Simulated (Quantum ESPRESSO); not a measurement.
Consider YN (Fm-3m).

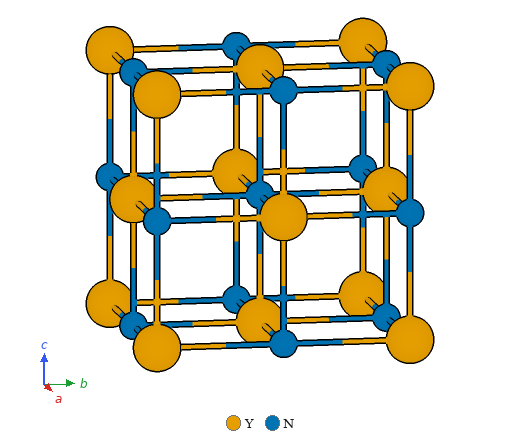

The structure (yttrium orange, nitrogen blue). Some periodic images of atoms are drawn too.

```cif
data_structure
_symmetry_space_group_name_H-M 'P 1'
_symmetry_Int_Tables_number 1
_cell_length_a 3.4486
_cell_length_b 3.4486
_cell_length_c 3.4486
_cell_angle_alpha 60.000
_cell_angle_beta 60.000
_cell_angle_gamma 60.000
_cell_volume 29.00
loop_
_atom_site_label
_atom_site_type_symbol
_atom_site_fract_x
_atom_site_fract_y
_atom_site_fract_z
_atom_site_occupancy
Y1 Y 0.00000 0.00000 0.00000 1
N2 N 0.50000 0.50000 0.50000 1
```

Absorber: atom 2, with 6 Y at 2.44 Å (octahedral, site symmetry m-3m). Method: Quantum ESPRESSO XSpectra, PBE, excited-electron core hole (neutral cell), 12-atom cell with 6.0 Å between holes, 6×5×6 k points, dipole transitions, Lorentzian half width 0.3 eV up to 4 eV, rising linearly to 2.5 eV at 25 eV.

Question: Predict the near-edge structure at the N K edge.

Main maxima up to 24 eV above the zero (height): 4.3 eV (2.25), 8.0 eV (1.68) and 23.1 eV (1.08). A K edge sees empty p states; the first features are N p mixed into the empty d states of the Y neighbours, and the broad ones above probably into the cations' higher empty bands. The total-energy difference is 402.83 eV. One term is added: -7.82 eV, since the hole is spin-paired here and a spin-polarised one costs that much less in the free atom (computed apart). The photon energy is then 395.01 eV. The functional leaves an error of a few eV in such absolute values.

The N K spectrum (energy from the energy zero of the input (xe0, at the border of filled and empty states); intensity scaled to a mean of 1 over the first 20 eV; the points at xe0, where the cut of filled states can leave a spike, are interpolated):

| E (eV) | intensity |
| --- | --- |
| -2.0 | 0.04 |
| -0.5 | 0.11 |
| 1.0 | 0.65 |
| 2.5 | 1.32 |
| 4.0 | 2.17 |
| 5.5 | 1.41 |
| 7.0 | 1.37 |
| 8.5 | 1.56 |
| 10.0 | 0.99 |
| 11.5 | 0.91 |
| 13.0 | 0.68 |
| 14.5 | 0.60 |
| 16.0 | 0.49 |
| 17.5 | 0.51 |
| 19.0 | 0.64 |
| 20.5 | 0.82 |
| 22.0 | 1.02 |
| 23.5 | 1.07 |
| 25.0 | 0.88 |
| 26.5 | 0.69 |
| 28.0 | 0.60 |
| 29.5 | 0.56 |
| 31.0 | 0.56 |

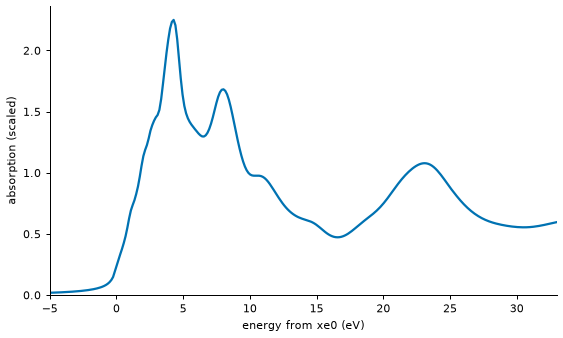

The N K edge.

The holes are only 6.0 Å apart, so the shape is probably not converged with cell size; no larger cell was run here. The structure is a published determination, not relaxed.

Measured cost of the runs behind these results (PBE, YN, cutoff 46 Ry), on shared hosts:

| program | run | atoms | k-mesh | core hole | hardware | wall time |
| --- | --- | --- | --- | --- | --- | --- |
| Quantum ESPRESSO's pw.x | SCF | 2 | 9×9×9 | – | 4 MPI ranks of Intel Xeon 6975P-C (Granite Rapids) | 3.3 s |
| Quantum ESPRESSO's pw.x | SCF | 12 | 5×5×5 | XCH | 4 MPI ranks of Intel Xeon 6975P-C (Granite Rapids) | 68 s |
| Quantum ESPRESSO's xspectra.x | a stored spectrum broadened anew | 12 | 6×5×6 | XCH | 1 thread of Intel Xeon 6975P-C (Granite Rapids) | 4.5 s |

Each time is that of one step. Some steps read the files of earlier runs, which need not all be listed here.

[Banner, clock and machine lines of the logs are left out without a mark of their own.]

[Logs are printed without paths, hosts, clocks, repeated set-up lines and the standing remarks that a program may print on its own settings, such as how far it seeks lower states.]

[Hosts, paths, dates, database ids (printed as entryN), source tags and the programs' standing remarks are cut or masked in the printed files.]

[Lists of maxima count a maximum above −3 eV only where it reaches 4 % of the highest in the window and stands out from its surroundings by 2 % of it (1.5 % where it reaches 55 %); shoulders and weaker maxima are passed over, and of the rest the first, up to two pre-edge ones and the few strongest are named.]

[This study's Quantum ESPRESSO runs used version 7.5.]
